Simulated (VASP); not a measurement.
# TiO₂: zone-centre modes as displacements

Rutile (TiO₂, space group P4₂/mnm, No. 136). Drawn are two of the zone-centre modes. The arrows give direction and relative size of each atom's displacement. Modes computed with PBEsol in VASP (6 × 6 × 8 k-points), at the computed lattice constants.

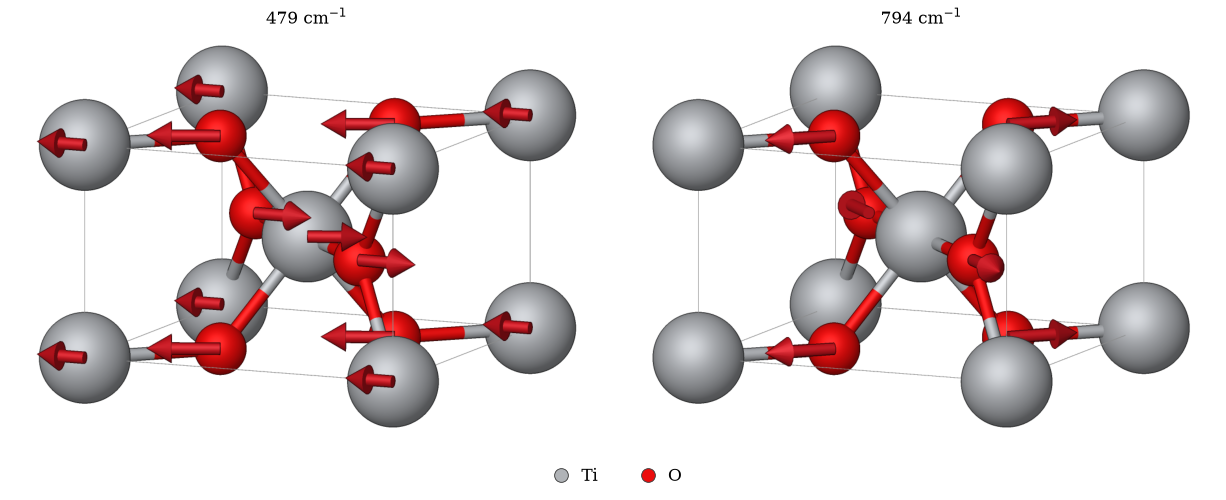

- The mode at 479 cm⁻¹ is twofold, so the motion can also point elsewhere; in it Ti has 50 % of the kinetic energy.
- The mode at 794 cm⁻¹: only O atoms move.

The lowest polar modes of TiO₂ at the zone centre depend strongly on volume, functional and k-points, so their values here are no measure of the real ones.

Measured cost: 68 s on 8 MPI ranks of Intel Xeon 6975P-C (Granite Rapids), shared host (VASP, finite displacements, PBEsol, TiO2, 6 atoms, k-mesh 6×6×8, cutoff 520 eV).
